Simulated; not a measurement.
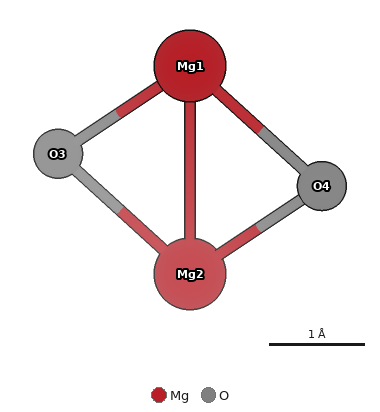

Fig. 1: The structure as given in the input (ball-and-stick view, seen at a tilt; atoms are numbered from 1 in the order of the input). Sticks mark near contacts. Bond lengths as drawn: Mg–Mg 2.46 Å and Mg–O 1.89 Å.

**Run report: Mg2O2, single-point calculation**

The run: single-point calculation of Mg2O2. Method and program: RKS RPBE-d4/def2-TZVPP.

The geometry comes from this level: B3LYP-D4/def2-TZVPD. Figures and captions count atoms from 1; the log counts them from 0 in places.

The input
```yaml
crystal:
  periodic: [false, false, false]
  atoms:
    - {symbol: Mg, position_ang: [-1.219172, 0.166982, 0.033699]}
    - {symbol: Mg, position_ang: [1.219142, -0.166972, -0.033543]}
    - {symbol: O, position_ang: [-0.194111, -1.423236, 0.029722]}
    - {symbol: O, position_ang: [0.194132, 1.423226, -0.029868]}
basis:
  gaussian: {orbitals: def2-TZVPP}
hamiltonian: {xc: {name: RPBE}, dispersion: d4}
scf: {lower_state_search: off}
output: {forces: true}
```

Run as:
```bash
dft run in.yaml --threads 4 --pin off --events-out ev --progress --plain --max-ram 3916MiB
```

What the program printed
```
Functional definition: RPBE
  name "RPBE"
  cite "Hammer, Hansen & Nørskov, Phys. Rev. B 59, 7413 (1999) doi:10.1103/PhysRevB.59.7413"
  cite "Perdew, Burke & Ernzerhof, Phys. Rev. Lett. 77, 3865 (1996) doi:10.1103/PhysRevLett.77.3865"
  parameter kappa = 0.804
  parameter beta = 0.06672455060314922
  exchange = rpbe_x(kappa = kappa, mu = beta*pi^2/3)
  correlation = pbe_c(beta = beta)
these checks for a lower state are left out or cut short: stability, starts, cluster_reference, orbital_swaps, neighbouring_geometries, increment
878 factors; their error is unknown
mean field evaluation 1: about -14959.1765 eV, gradient 1.2e2 eV
mean field evaluation 2: about -14579.6215 eV, gradient 2.5e2 eV
mean field evaluation 4: about -14983.2075 eV, gradient 2.7e1 eV
mean field evaluation 8: about -14984.5530 eV, gradient 2.5e-1 eV
mean field evaluation 16: about -14984.5446 eV, gradient 6.6e-5 eV
mean field -14984.54456751 eV, -550.6718559669 hartree, gradient 2.6e-6 eV, S^2 0.000000; 0 other end points of the search recorded, 0 dependent functions left out
the calculation of the forces begins
reference -14984.54461280 eV, -550.6718576311 hartree; 20, 20 occupied and 106, 106 virtual orbitals, 878 factors
Total energy: -14984.80709015 eV, -550.6815034961 hartree
Atom 0 at    -1.219172     0.166982     0.033699 Å, force     0.207631    -0.028328    -0.006062 eV/Å
Atom 1 at     1.219142    -0.166972    -0.033543 Å, force    -0.206985     0.028138     0.005377 eV/Å
Atom 2 at    -0.194111    -1.423236     0.029722 Å, force    -0.040755    -0.297342     0.006565 eV/Å
Atom 3 at     0.194132     1.423226    -0.029868 Å, force     0.040108     0.297533    -0.005880 eV/Å
Dipole moment:    -0.000042     0.000015     0.000219 e Å
Checks for a lower state left out: stability, starts, cluster_reference, orbital_swaps, neighbouring_geometries, increment
```

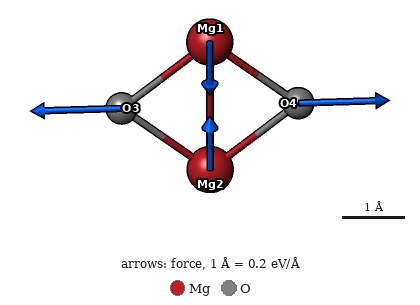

Fig. 2: Forces on the atoms as blue arrows (ball-and-stick view, seen at a tilt; atoms are numbered from 1 in the order of the input). The largest act on O3, O4 (0.30 eV/Å); Mg1, Mg2 (0.21 eV/Å). The geometry is not a stationary point of this energy.

Key numbers

- outcome: converged
- total energy: −14984.8071 eV
- mean-field energy: −14984.5446 eV
- dispersion energy: −0.2625 eV
- largest force (length of the vector): 0.300 eV/Å
- dipole moment: 0.00 D
- hardware: 4 threads of Arm Neoverse V2, 23 GiB of memory available, shared host
- wall time: 0.55 s (CPU time 1.8 s)
- peak memory: 0.14 GiB
